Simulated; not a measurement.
# How the field shapes the ²⁵Mg line of Mg₂C₃

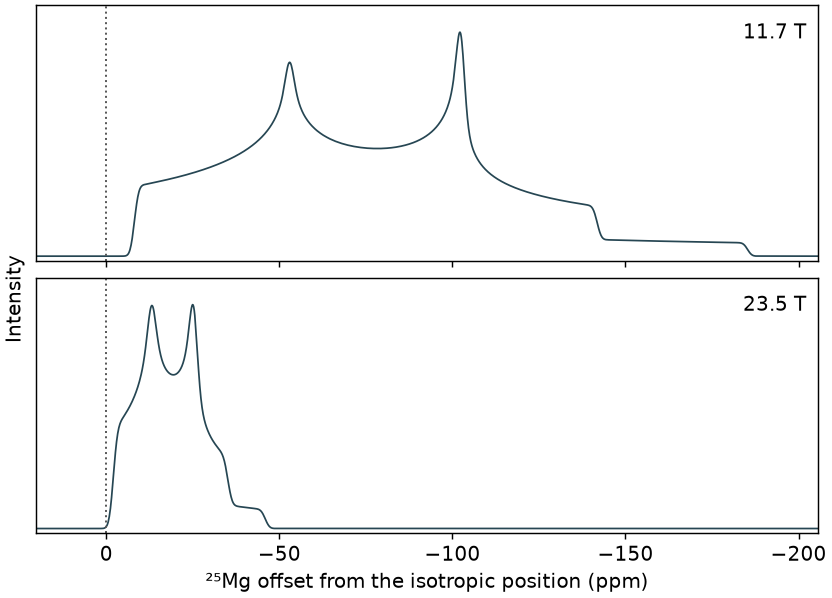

Mg₂C₃ (space group C2/m, No. 12). The field gradients at the nuclei come from a PBE calculation by the program. ²⁵Mg has spin 5/2. Drawn is its central transition under fast spinning, to second order in the quadrupolar coupling, with 2.3 ppm of broadening; dotted lines mark the isotropic shift.

| site | neighbours | atoms in the computed cell | C_Q (MHz) | η |
| --- | --- | --- | --- | --- |
| Mg | six C at 2.23 to 2.56 Å | 2 | 3.34 | 0.44 |

The steps and horns of the line aren't separate sites; they belong to crystallites turned differently against the field. The second-order effect pulls the line to the right of its isotropic position, the centre of gravity of Mg by 76.4 ppm at 11.7 T and by 18.9 ppm at 23.5 T. In ppm it falls with the square of the field, so the line also narrows by the same factor, 4.0.

The run (SCF and fields at the nuclei, PBE, Mg2C3, 5 atoms, k-mesh 8×8×6, cutoff 420 eV) took 1.2 s on 4 threads of Arm Neoverse V1, shared host.
